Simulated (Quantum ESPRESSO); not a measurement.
# Which axis? Three views of CaC₂

CaC₂, tetragonal, space group I4/mmm (No. 139); a = 3.758 Å and c = 6.274 Å. Cell and atoms were relaxed with LDA in Quantum ESPRESSO.

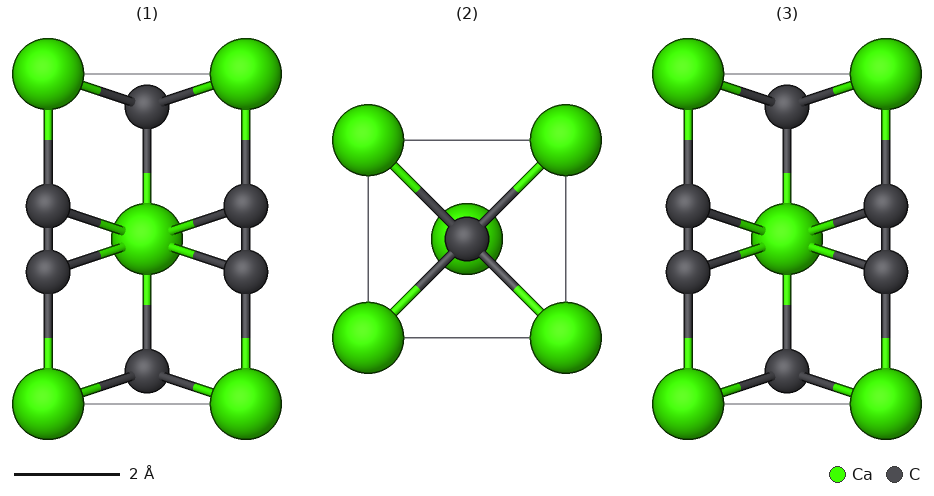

**Which panel looks down c?** Panel (2). Down c the outline of a tetragonal cell is a square, 3.76 Å on a side. The other two show rectangles of 3.76 by 6.27 Å.

Atoms that lie behind one another merge in such a view: the 19 balls drawn show at 11 places down a, 11 places down b and 5 places down c.

Whether CaC₂ takes this structure at room conditions isn't tested here.

Run time: 52 s on 4 MPI ranks of Intel Xeon at 2.30GHz, shared host (Quantum ESPRESSO's pw.x, cell relaxation, LDA, CaC2, 3 atoms, k-mesh 8×8×8, cutoff 612.3 eV).

[This study's Quantum ESPRESSO runs used version 7.5.]
